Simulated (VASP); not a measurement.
# Bands of CdS along high-symmetry lines, by element

Hawleyite (CdS), cubic, space group F4̄3m (No. 216), a = 5.833 Å. Calculated in VASP with the PBE functional (a plane-wave cutoff of 350 eV and 6 × 6 × 6 k-points). The size of the dots shows how much of each state lies on each element, as shares of the weight projected on atoms.

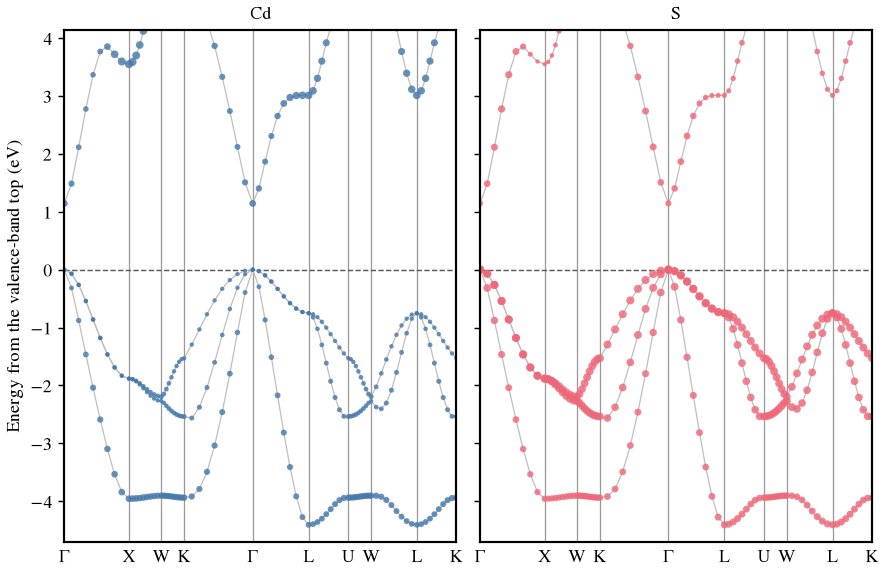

At the valence-band top, at Γ, 79 % of the weight lies on S and 21 % on Cd. At the conduction-band bottom, at Γ, 55 % of the weight lies on Cd and 45 % on S. Both band edges lie at Γ on this path. The smallest gap on the path, 1.14 eV, is a vertical one to within 0.01 eV. PBE as a rule gives too small a gap, so the measured one is probably larger. Spin–orbit coupling isn't included.

The run (VASP, SCF and bands, PBE, CdS, 2 atoms, k-mesh 6×6×6, cutoff 350 eV) took 6.4 s on 4 MPI ranks of AMD EPYC 9R45 (Zen 5), shared host.
